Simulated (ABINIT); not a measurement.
# Electron–phonon coupling in Li

Lithium (Li) in the cubic space group Im3̄m, a = 3.439 Å. Computed with PBE in ABINIT: phonons by linear response on 6 × 6 × 6 wavevectors, at the computed lattice constants.

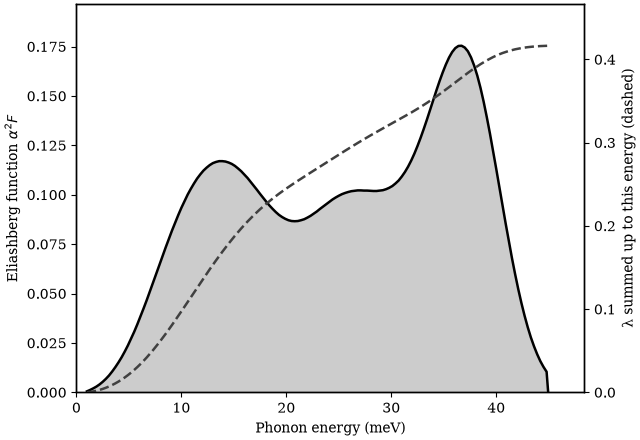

α²F counts the phonons at each energy, weighted by how strongly they scatter electrons at the Fermi level; λ is twice the integral of α²F(ω)/ω. The dashed line ends at λ = 0.42. Half of it comes from phonons under 16.5 meV, although α²F peaks at 36.7 meV: each phonon counts with one over its energy. The logarithmic mean of the phonon energies, weighted by the coupling, is 16.0 meV.

Measured cost of this study's runs, whether or not they are used above (ABINIT, PBE, Li, 1 atom, cutoff 33 Ha), all on 8 MPI ranks of Arm Neoverse V2, shared host:

| run | k-mesh | q-mesh | wall time |
| --- | --- | --- | --- |
| single point | 12×12×12 | – | 2.6 s |
| phonons by linear response | 12×12×12 | 6×6×6 | 10 min |
| electron-phonon coupling | 24×24×24 | 6×6×6 | 25 s |

Each time is that of one step. Some steps read the files of earlier runs, which need not all be listed here.
